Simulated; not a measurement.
# GaP: single-point calculation

- system: GaP (C2, 2 atoms in the cell)
- method: DFT PBE, scalar-relativistic, plane waves, PAW, PAW set soft_1, no spin polarisation

The structure derives from an entry of the Crystallography Open Database. Figures and captions count atoms from 1; the log counts them from 0 in places.

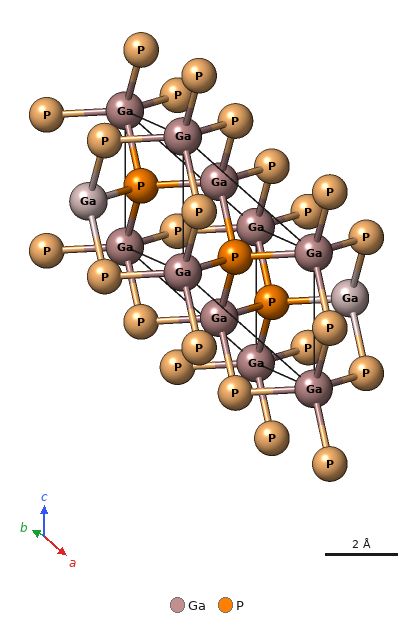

Figure 1. The input geometry (ball-and-stick view of the cell 2 times as large as that of the calculation, set on its symmetry axes, seen slightly off an axis; neighbours outside the cell are drawn fainter). Near neighbours in the crystal (not all of them lie inside the picture): Ga has 4 P at 2.29 to 2.49 Å; P has 4 Ga at 2.29 to 2.49 Å.

**Input file**
```yaml
crystal:
  lattice:
    - [0.0, 2.5600965023, 2.8491396558]
    - [2.8491396558, 0.0, 2.8491396558]
    - [2.8491396558, 2.5600965023, 0.0]
  atoms:
    - { symbol: Ga, position: [-0.0094164101, 0.0094164101, 0.0094164101] }
    - { symbol: P, position: [0.7711966619, 0.7288033381, 0.7288033381] }
basis:
  ecutwfc: 420
kpoints:
  mp_grid: { grid: [8, 8, 8] }
hamiltonian:
  xc: pbe
  pseudopotentials: { kind: paw, paw: { folder: soft_1 } }
scf:
  occupations: { method: gaussian, width: 0.05 }
output:
  forces: true
  stress: true
  eigenvalues: true
  write_density: true
  write_potential: true
  elf: true
  volumetric_format: npy
```

Hardware: 1 thread of Intel Xeon @ 2.50GHz (Skylake/Cascade Lake), 192 GiB of memory available, shared host.

Launch command:
```bash
dft run input.yaml --threads 1 --pin off --max-ram 2048MiB --backend cpu --events-out ev --progress --plain --runs-dir out
```

**What the program printed**
```
Engine: dft, x86_64-unknown-linux-gnu
Pseudopotentials: kind: paw
Pseudopotential: Ga, paw, valence charge 13, recommended cutoff 420 eV (normal), [file]
Pseudopotential: P, paw, valence charge 5, recommended cutoff 420 eV (normal), [file]
Functional definition: PBE
  parameter kappa = 0.804
  parameter beta = 0.06672455060314922
  exchange = pbe_x(kappa = kappa, mu = beta*pi^2/3)
  correlation = pbe_c(beta = beta)
Crystal: 2 atoms, lattice volume = 41.564 Å³
Basis set: ecut = 420 eV, 821 PW (Γ), exchange–correlation on 54×54×54 points (8 copies of the dense FFT grid, shifted against one another)
Bands: 13, of which v1, the nominal top of the filled ones, is band 9 counted from 1 (8 counted from 0)
Symmetry: 2 space group operations
Space group: C2 (ITA 5), of the structure as read, at distance tolerance 3.5e-5 Å
k-points: 150 of 512 (time reversal used)
Non-local potential: Ga, projectors of the file, l = 0: 2, l = 1: 2, l = 2: 3, l = 3: 1
Non-local potential: P, projectors of the file, l = 0: 2, l = 1: 2, l = 2: 1
PAW form: soft (Blöchl's): semilocal exchange-correlation on the pseudo side does not see the compensation charge
PAW one-centre angular grid: Ga, 590 points (default); XC on 64 Gauss nodes
PAW one-centre angular grid: P, 110 points (default); XC on 64 Gauss nodes
Initial density: superposition of atomic densities (chi_scale 0.1, normalization cell, long waves kept (reshape's long-wave potential 0.00 eV rms))
Initial wavefunctions: pseudopotential atomic-orbital guess
Functional: x = pbe(κ = 0.804, μ = 0.2195149727645171), c = pbe(β = 0.06672455060314922)
SCF iter   1: F=—  HF=-4539.514595 eV  |F-HF|=—  |Δ(HF+E_count)|=         —  Δρ=4.54e-2  dr2=7.11e-1  ethr=3.10e-3  ⟨swp⟩=6.3  Hψ=13544  notcnv=0
preconditioner: auto → none  [insulator: Δε(μ)=0.878 eV  Ē_g=15.210 eV  σ=0.050 eV  W_gap=1.00  n_scr=12 (ndim 8)  ℏωp=24.4 eV  f_vac=0.000  D(μ)=0.00/eV (n_scr^D=0)  ε∞_Penn≈3.6]
SCF iter   2: F=—  HF=-4539.368404 eV  |F-HF|=—  |Δ(HF+E_count)|=   1.46e-1  Δρ=2.11e-2  dr2=1.01e-1  ethr=3.10e-3  ⟨swp⟩=2.2  Hψ=3945  notcnv=0
SCF iter   3: F=—  HF=-4539.364127 eV  |F-HF|=—  |Δ(HF+E_count)|=   4.28e-3  Δρ=5.94e-3  dr2=1.33e-2  ethr=5.63e-4  ⟨swp⟩=3.0  Hψ=3903  notcnv=0
SCF iter   4: F=—  HF=-4539.361028 eV  |F-HF|=—  |Δ(HF+E_count)|=   3.10e-3  Δρ=2.21e-3  dr2=8.39e-4  ethr=7.40e-5  ⟨swp⟩=2.0  Hψ=3900  notcnv=0
SCF iter   5: F=—  HF=-4539.360594 eV  |F-HF|=—  |Δ(HF+E_count)|=   4.34e-4  Δρ=4.44e-4  dr2=3.44e-5  ethr=4.66e-6  ⟨swp⟩=2.3  Hψ=3190  notcnv=0
SCF iter   6: F=—  HF=-4539.360617 eV  |F-HF|=—  |Δ(HF+E_count)|=   2.28e-5  Δρ=4.46e-5  dr2=3.94e-7  ethr=1.91e-7  ⟨swp⟩=2.9  Hψ=3310  notcnv=0
SCF iter   7: F=-4539.360617 eV  HF=-4539.360617 eV  |F-HF|=1.61e-8  |Δ(HF+E_count)|=   2.07e-8  Δρ=5.80e-6  dr2=1.03e-8  ethr=5.56e-10  ⟨swp⟩=11.8  Hψ=16174  notcnv=0
SCF 1 converged in 7 iterations: F = -4539.360617 eV  dr2 = 1.03e-8
  Residual-converged pass: ⟨swp⟩=1.0  Hψ=2557  notcnv=0  max |occ|·‖R‖ = 7.0e-9 eV (tolerance 1.0e-8 eV)  dr2=1.03e-8  dr2_onsite=1.60e-9  max |Δocc| = 6.0e-21
  greatest PAW one-centre occupation: 0.994 electrons in one spin orbital (limit 2), on the Ga atom at site 0 (counted from 0), in its partial waves of l = 2
```

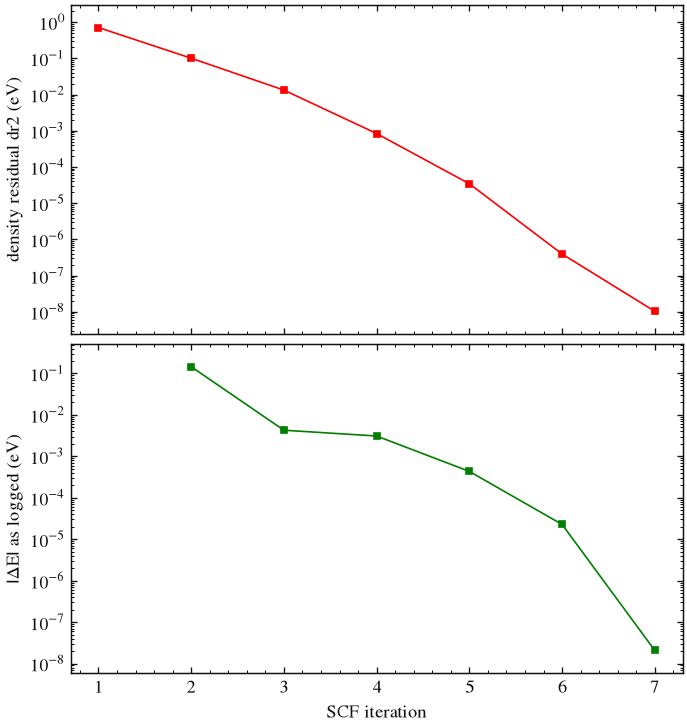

Figure 2. Convergence of the self-consistent field: density residual dr2 and size of the energy change against the SCF iteration. The residual falls at every step.

```
SCF converged after 7 iterations
Free energy (F): -4539.360617 eV
Harris-Foulkes:  -4539.360617 eV  (|F-HF|=1.61e-8)
Internal energy: -4539.360617 eV  (E = F + TS)
E sigma→0 (E₀):  -4539.360617 eV
Fermi energy:    7.521373 eV
--- Per-component energies (eV) ---
  E_band       = -63.890933
  E_kinetic    = 180.095662
  E_local      = -1692.432537  (includes V_loc(G=0)·N_el)
  E_nonlocal   = -60.295422
  E_hartree    = 1020.341009
  E_xc         = -135.986765
  E_vxc        = -116.677817  (∫ρ·V_xc dr)
  E_paw        = -2549.994348  (= ΣΔE_a)
  E_vpaw       = -415.260028  (= ΣTr[D̂ρ^β])
  E_aug_tail   = -0.000206  (compensation charges beyond the density's cutoff)
  E_ewald      = -1301.088011
  E_smearing   = -0.000000  (= −TS)
  E_closure    = 0.000000  (closes the sum)
  Σ components = -4539.360617   (vs F -4539.360617, Δ=0.00e0)
--- Forces (eV/Å), atoms counted from 1 ---
  atom   1  Ga    -1.56949506     0.00000000     0.00000000
  atom   2  P      1.56946451    -0.00000000     0.00000000
  max |Σ_I F_I| component: 3.05e-5 eV/Å
--- Stress (GPa, compression-positive) ---
       -1.547903       0.000000      -0.000000
        0.000000       5.463003      -4.401520
       -0.000000      -4.401520      -0.411672
  P = ⅓ Tr σ = 1.1678 GPa (11.678 kbar)
--- Band table (eV; the first three rows and the last of 150) ---
  k-point 0: bands = ["-7.8493", "-7.8358", "-7.7858", "-7.7355", "-7.7190", "-5.5330", "6.2089", "6.6471", "7.2771", "8.2785", "10.4876", "10.7054", "11.0547"]
  k-point 1: bands = ["-7.8575", "-7.8289", "-7.7833", "-7.7361", "-7.7183", "-5.3359", "4.8049", "6.2414", "7.0539", "9.0842", "10.7003", "11.1873", "11.4032"]
  k-point 2: bands = ["-7.8775", "-7.8144", "-7.7772", "-7.7365", "-7.7147", "-4.7693", "2.6496", "5.6871", "6.6936", "8.8812", "11.2470", "11.9331", "12.9594"]
  k-point 149: bands = ["-7.9257", "-7.7611", "-7.7535", "-7.7515", "-7.7112", "-2.8667", "-0.1507", "4.4551", "4.5168", "8.6533", "8.9219", "16.6131", "16.6378"]
```

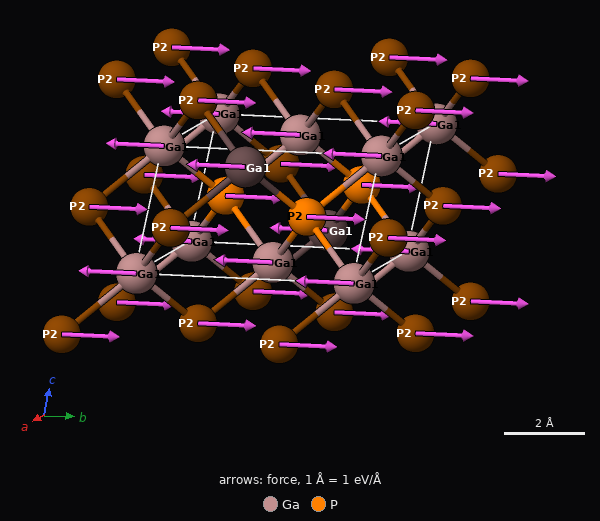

Figure 3. Forces on the atoms as pink arrows (ball-and-stick view of the cell 2 times as large as that of the calculation, set on its symmetry axes, seen slightly off an axis; neighbours outside the cell are drawn fainter; atoms are numbered from 1 in the order of the input). The largest act on Ga1 (1.57 eV/Å); P2 (1.57 eV/Å). The geometry is not a stationary point of this energy.

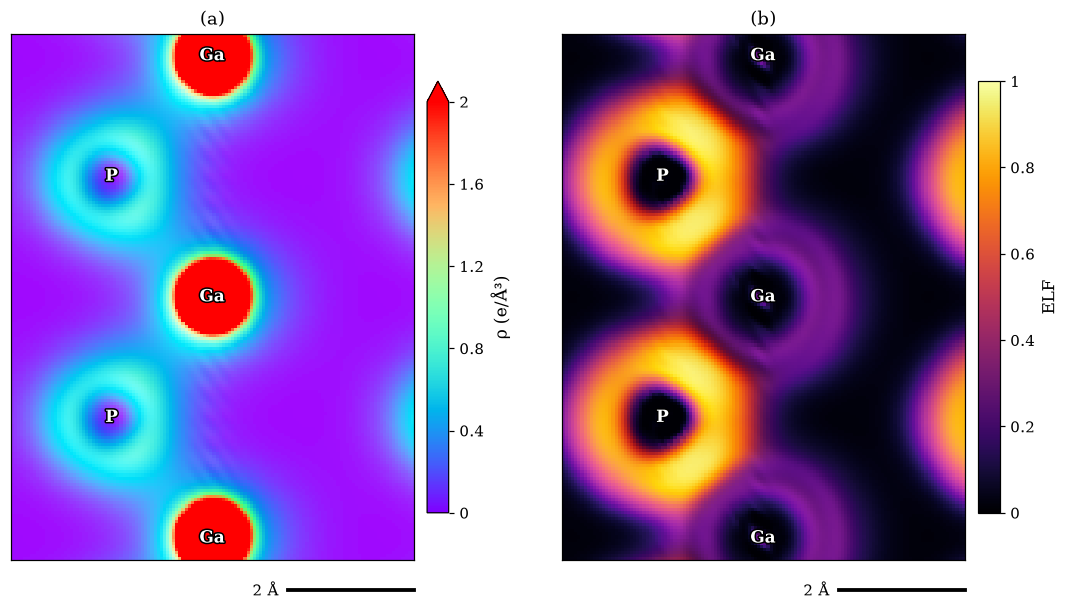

Figure 4. (a) valence charge density (pseudo); (b) ELF on the (100) plane of the conventional cell. The plane passes through Ga and P nuclei. Ga–P (2.49 Å): ρ is about 0.45 e/Å³ halfway; the ELF is about 0.75 at the midpoint. Away from the nuclei the density in this plane falls to 0.02 e/Å³ at its lowest. In a PAW calculation such maps are meaningful between the atoms, not at the nuclei.

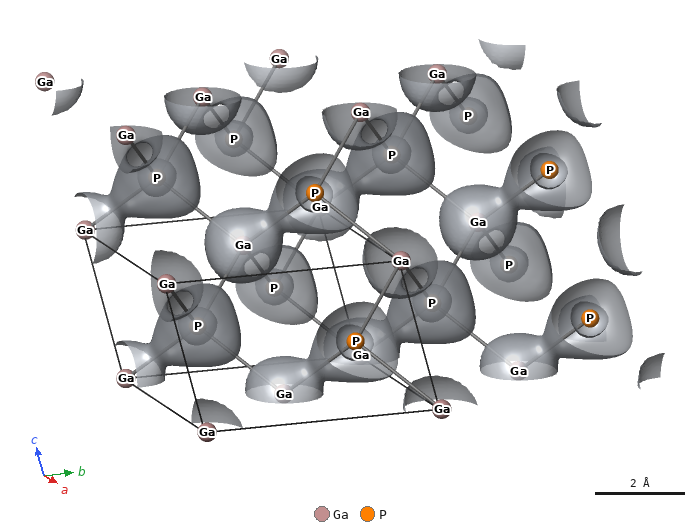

Figure 5. Isosurface of the valence electron density at 0.5 e/Å³ (grey), seen slightly off an axis. Sticks mark near contacts. The outline is the cell set on symmetry axes. At this value the density is joined into chains; it holds about 70 % of the electrons treated as valence (semicore included). It is pinched off along the Ga–P (2.49 Å) contacts. On the grid the lowest density along these lines, outside the cores, is 0.59 e/Å³ (Ga–P, 2.29 Å) and 0.43 e/Å³ (Ga–P, 2.49 Å).

**Summary**

| quantity | value |
| --- | --- |
| outcome | converged |
| space group (tolerance 0.01 Å) | C2 (5) |
| electrons treated | 18 |
| free energy | −4539.3606 eV |
| Fermi energy | 7.521 eV |
| gap on the k-point mesh | 0.49 eV |
| pressure | 1.17 GPa |
| largest force (length of the vector) | 1.569 eV/Å |
| wall time | 13 s |
| peak memory | 0.45 GiB |
